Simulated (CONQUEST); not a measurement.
## Converge calculation, with input and output: GaN

GaN (P1, 4 atoms in the cell), computed with Kohn-Sham DFT of a periodic cell, PBEsol, PseudoDojo NC PBEsol, no spin polarisation (CONQUEST 1.3).

The structure derives from a Materials Project entry. It belongs to a series of runs on one base structure; here: basis = DZ.

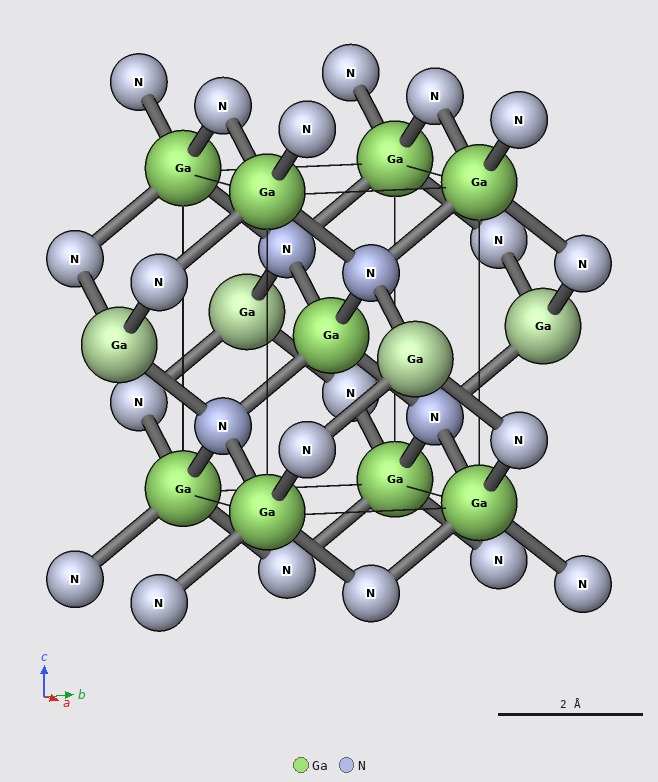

The structure (ball-and-stick view of the cell of the calculation, seen slightly off an axis; neighbours outside the cell are drawn fainter). Near neighbours in the crystal (not all of them lie inside the picture): Ga has 4 N at 1.89 to 2.02 Å; N has 4 Ga at 1.89 to 2.02 Å.

**Input**
```
IO.Title GaN
IO.Coordinates coords.dat
IO.FractionalAtomicCoords T
IO.Iprint 2
IO.Iprint_init 1
General.NumberOfSpecies 2
General.PseudopotentialType hamann
AtomMove.TypeOfRun static
AtomMove.FullStress T
Grid.GridCutoff 150
DM.SolutionMethod diagon
Diag.MPMesh T
Diag.GammaCentred T
Diag.MPMeshX 6
Diag.MPMeshY 6
Diag.MPMeshZ 4
Diag.kT 0.00183747
minE.SCTolerance 1e-6
SC.MaxIters 100
IO.AtomChargeOutput T
%block ChemicalSpeciesLabel
1 69.720 Ga
2 14.010 N
%endblock
```

Run as:
```bash
OMP_NUM_THREADS=1 Conquest
```

**Log**
```
Simulation cell dimensions:     6.0224 a0 x     6.0224 a0 x     8.5170 a0

      Atomic coordinates (a0)
         Atom         X         Y         Z  Species
            1    2.8836    3.0648    4.3453        1
            2    5.8949    0.0536    0.0868        1
            3    2.8452    0.0085    2.0589        2
            4    5.8564    3.0197    6.3174        2

         Monkhorst-Pack mesh:   6 x   6 x   4 gamma-centred
        This calculation includes non-local pseudopotentials,
         with a maximum core radius of      7.96143864

    Job title: GaN
    Job to be run: static calculation

    Ground state search:
      Support functions represented with PAO basis
      1:1 PAO to SF mapping
      Non-spin-polarised electrons
      Solving for the K matrix using diagonalisation
      Using Fermi-Dirac smearing

    Integration grid size:     36 x   36 x   48

    Integration grid spacing:  0.167 a0 x 0.167 a0 x 0.177 a0

    Number of species:  2
    --------------------------------------------------------
    |   #  mass (au)  Charge (e)  SF Rad (a0)  NSF  Label  |
    --------------------------------------------------------
    |   1     69.720      13.000        8.162   13  Ga     |
    |   2     14.010       5.000        5.678    8  N      |
    --------------------------------------------------------
          SCF tolerance:                 0.00000100
          SCF iterations:               100

    LibXC version:  6. 2. 2
    Using the GGA functional Perdew, Burke & Ernzerhof SOL
    Using the GGA functional Perdew, Burke & Ernzerhof SOL

           radial cut-off to be used is taken to be max PAO cut-off radius for this species:    7.961439

           greatest ang. mom. for making density from PAOs:  2

           radial cut-off to be used is taken to be max PAO cut-off radius for this species:    5.483972

           greatest ang. mom. for making density from PAOs:  1
    Minimum blocs/proc is      972. Maximum blocs/proc is      972
    set_atom_dens: In set_atomic_density, electrons :      36.000000000000
 matrix_size & matrix_size_padH =           42          42

    Screened ion int: energy:    -137.492115104821 Ha

    new_SC_potl: Starting.  Tolerance:  0.10000E-05

    PulayMixSC: Starting Pulay mixing, A_up =  0.500 A_dn =  0.500
    PulayMixSC: Spin non-polarised calculation.
          Harris-Foulkes Energy            :      -173.522453262964007 Ha
          (TS=0 as O(N) or entropic contribution is negligible)
          DFT Total Energy                 :      -173.170784093538572 Ha
          Total number of electrons        :        35.999999999999815
    PulayMixSC: Pulay iteration     1 residual:              0.74119E-02
          Harris-Foulkes Energy            :      -173.418220079914590 Ha
          GroundState Energy (E-(1/2)TS)   :      -173.418220095900381 Ha
          Free Energy (E-TS)               :      -173.418220111886200 Ha
          DFT Total Energy                 :      -173.353635986858450 Ha
          Total number of electrons        :        36.000000856190823
    PulayMixSC: Pulay iteration     2 residual:              0.41339E-02
          Harris-Foulkes Energy            :      -173.395411375664622 Ha
          (TS=0 as O(N) or entropic contribution is negligible)
          DFT Total Energy                 :      -173.394615610732103 Ha
          Total number of electrons        :        35.999997264070771
    PulayMixSC: Pulay iteration     3 residual:              0.97905E-03
          Harris-Foulkes Energy            :      -173.394877255003820 Ha
          (TS=0 as O(N) or entropic contribution is negligible)
          DFT Total Energy                 :      -173.394858685708300 Ha
          Total number of electrons        :        35.999992033144004
    PulayMixSC: Pulay iteration     4 residual:              0.69829E-04
          Harris-Foulkes Energy            :      -173.394861851280865 Ha
          (TS=0 as O(N) or entropic contribution is negligible)
          DFT Total Energy                 :      -173.394861829446000 Ha
          Total number of electrons        :        35.999992252610319
    PulayMixSC: Pulay iteration     5 residual:              0.23672E-04
          Harris-Foulkes Energy            :      -173.394861850202886 Ha
          (TS=0 as O(N) or entropic contribution is negligible)
          DFT Total Energy                 :      -173.394861845509382 Ha
          Total number of electrons        :        35.999992070826750
    PulayMixSC: Pulay iteration     6 residual:              0.18965E-05
          Harris-Foulkes Energy            :      -173.394861846541914 Ha
          (TS=0 as O(N) or entropic contribution is negligible)
          DFT Total Energy                 :      -173.394861846266195 Ha
          Total number of electrons        :        35.999992075880797
    PulayMixSC: Pulay iteration     7 residual:              0.22374E-06
    PulayMixSC: Reached SCF tolerance of  0.22374E-06 after      7 iterations
      | Number of electrons      =        35.999992
      |* band energy as 2Tr[K.H] =       -22.376850257664007 Ha
      |  screened ion-ion energy =      -137.492115104820869 Ha
      |  Ha correction           =         0.302697672456710 Ha
      |  XC correction           =       -13.828584855260342 Ha
      |* Harris-Foulkes energy   =      -173.394861846541914 Ha
      |* DFT total energy        =      -173.394861846266195 Ha
      |  estimated accuracy      =        -0.000000000275719 Ha

    force: Forces on atoms (Ha/a0)
    force:  Atom   X              Y              Z
    force:     1  -0.0078148486  -0.0044538807  -0.0228758790
    force:     2  -0.0078148486  -0.0044538807  -0.0228758790
    force:     3   0.0078401323   0.0045103223   0.0228282606
    force:     4   0.0078401323   0.0045103223   0.0228282606

    force: Maximum force :        0.02287588(Ha/a0) on atom         2 in z direction
    force: Force Residual:        0.02456781 Ha/a0
    force: Total stress:        -11.34758498     0.15075258    -2.04331324 GPa
                             0.15075258     1.68847888     1.29660396
                            -2.04331324     1.29660396    -4.14313987
    force: Average pressure:      4.60074866 GPa

    force: Finished force
    get_E_and_F: Change in energy during last step of electronic optimisation:  0.36610E-08

    BIBLIOGRAPHY: Please consider citing the following references in the conquest.bib file

    CONQUEST:         Bowler2002pt, Miyazaki2004, Nakata2020
    Basis:            Bowler2019
    DM:               Bowler:2006xr
    Pseudopotentials: Hamann2013, Bowler2019
    XC references from LibXC:
```

**File coords.dat**
```
    6.0224269986     0.0000000000     0.0000000000
    0.0000000000     6.0224269986     0.0000000000
    0.0000000000     0.0000000000     8.5169979397
4
  0.4788175000   0.5089045000   0.5101955000 1 T T T
  0.9788175000   0.0089045000   0.0101955000 1 T T T
  0.4724305000   0.0014145000   0.2417425000 2 T T T
  0.9724305000   0.5014145000   0.7417425000 2 T T T
```

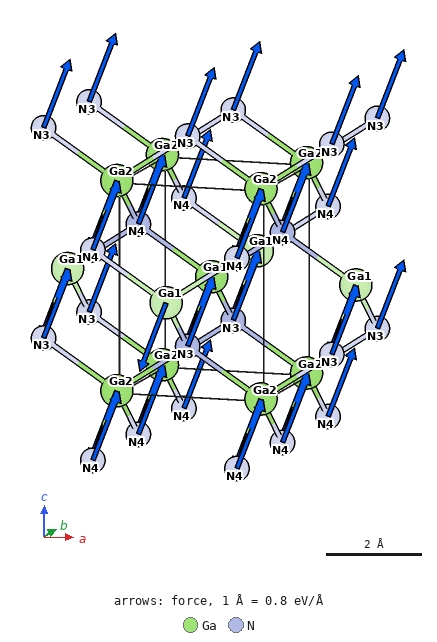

Forces on the atoms as blue arrows (ball-and-stick view of the cell of the calculation, seen slightly off an axis; neighbours outside the cell are drawn fainter; atoms are numbered from 1 in the order of the input). The largest act on Ga1, Ga2 (1.26 eV/Å); N3, N4 (1.26 eV/Å). The geometry is not a stationary point of this energy.

**Summary**

| quantity | value |
| --- | --- |
| outcome | converged |
| space group (tolerance 0.01 Å) | P1 (1) |
| electrons treated | 36 |
| free energy | −4718.3146 eV |
| Fermi energy of the self-consistent step | −5.914 eV |
| gap on the k-point mesh | 1.59 eV |
| pressure | 4.60 GPa |
| largest force (length of the vector) | 1.264 eV/Å |
| hardware | 1 thread of AMD EPYC (Zen 3), 24 GiB of memory available, shared host |
| wall time | 53 s |
| peak memory | 0.58 GiB |

**Notes**

Points of doubt noted for this run: small atomic basis.
